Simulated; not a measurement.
System: SbAsO3 (layers cut from the bulk crystal).

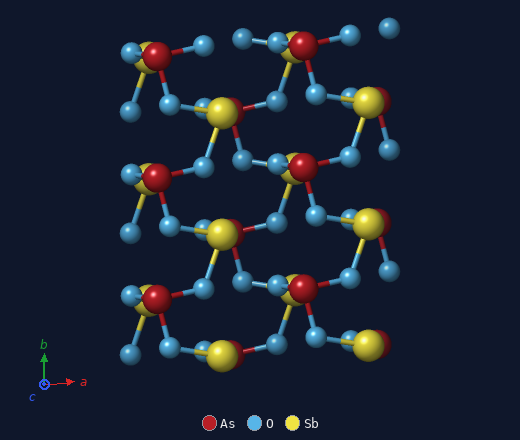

The structure (arsenic red, oxygen blue, antimony yellow). Bonds to atoms that aren't drawn are left out. 2×3×1 cells are drawn.

The cell holds 10 atoms: 2 As, 6 O and 2 Sb. Its edges and angles: a = 5.269 Å, b = 4.362 Å, c = 31.600 Å, α = 90.0°, β = 90.0°, γ = 85.9°. It derives from SbAsO3. Vacuum lies along c.

```xyz
10
Lattice="5.2691 -0.0454 0.0000 0.3485 4.3476 0.0000 0.0000 0.0000 31.6000" Properties=species:S:1:pos:R:3
As    3.9055    0.1249   13.7115
O     4.5604    2.7054   13.7755
O     0.3254    0.4159   14.2959
Sb    1.1384    2.2998   14.4638
O     2.9896    0.3218   15.2517
O     0.5293    2.5183   16.3483
Sb    3.5986    0.1033   17.1362
O     3.1342    2.5670   17.3041
O     1.7516    0.5542   17.8245
As    1.4452    2.3214   17.8885
```

The structure was relaxed with PBEsol-D3(BJ). The runs that relaxed it are not among those shown. Spin-orbit coupling is left out unless a run names it.

Gaps computed with an electronic-structure code without a self-energy: PBEsol 3.87 eV and PBEsol+SOC 3.79 eV.

Q: Estimate the G0W0@PBEsol gap with 2×4×1 mesh, 581 empty bands, screening to 50 eV, PAW set soft_1 files.

About 5.83 eV: on its mesh the run moves the gap from 3.92 eV by +1.96 eV, and the mesh misses the edges by 0.05 eV. Spin-orbit coupling is not in that value; its −0.08 eV at the PBEsol level would bring it to about 5.76 eV. Bands and cutoff are finite, so the gap is not at the basis limit. The miss can reach some tenths of an eV and take either sign; the mesh is an error of its own. Mesh or cutoff lie under what a gap needs, so these runs test behaviour and cost; their gaps are not to be quoted. The mesh in the plane is coarse for a sheet; gap and any exciton binding can still move on denser ones. The many-body steps are scalar-relativistic: spin-orbit coupling is not in them.

What the underlying runs cost (SbAsO3, 10 atoms, cutoff 420 eV), all on 4 threads of Arm Neoverse V2, shared host:

| run | level | k-mesh | empty bands | screening cutoff | frequencies | wall time |
| --- | --- | --- | --- | --- | --- | --- |
| SCF and bands | PBEsol | 4×4×1 | – | – | – | 33 s |
| G0W0 | PBEsol | 2×4×1 | 581 | 50 eV | contour deformation | 6.4 min |
| SCF and bands | PBEsol, spin-orbit | 4×4×1 | – | – | – | 2.2 min |

[Paths, hosts, dates, memory and timing lines, banners, echoed tables and standing remarks are left out of the program output.]

[Logs are printed without paths, hosts, clocks, repeated set-up lines and the standing remarks that a program may print on its own settings, such as how far it seeks lower states.]

[Runs of the session that timed out or met a known fault of the program may be left out.]

[Cells called generated may have been cut or substituted from an entry of the Crystallography Open Database or the Materials Project.]

[Hosts, paths, dates, database ids (printed as entryN), source tags and the programs' standing remarks are cut or masked in the printed files.]
